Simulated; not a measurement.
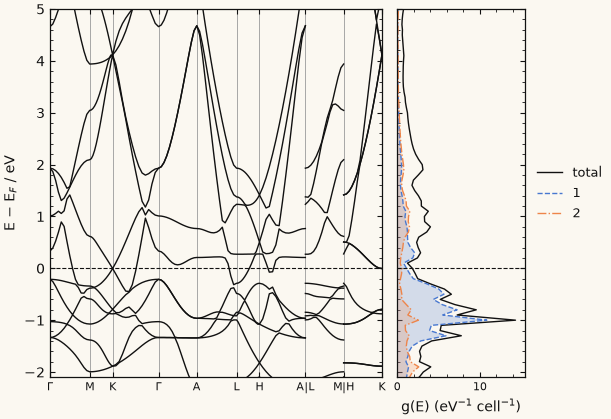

Band structure and density of states. Energies are counted from the Fermi level. The partial curves are projected on Löwdin-orthogonalised atomic shells; they sum to less than the total at higher energies, where shells without a projector contribute.

Structure: Li$_{5}$Os, space group P6/mmm (No. 191), 6 atoms in the cell.

DFT PBE, scalar-relativistic, plane waves, PAW, no spin polarisation, 9×9×10 k mesh, 420 eV cutoff, Gaussian smearing of 0.1 eV.

Q: Assign each number in the legend. The candidates: Li, Os.

A: 1 is Os; 2 is Li.

Q: Is there a gap at the Fermi level?

A: A metal: bands cross the Fermi level along this path.

The structure is an invented one, so it need not be a known or stable phase. Spin-orbit coupling is left out, which matters for Os.

Run time: the PBE single point behind this (6 atoms in its input) took 63 s of wall time on one thread of Intel Xeon 6975P-C (Granite Rapids), with a peak memory of 0.51 GiB. The host was shared with other jobs. The program was a development build.
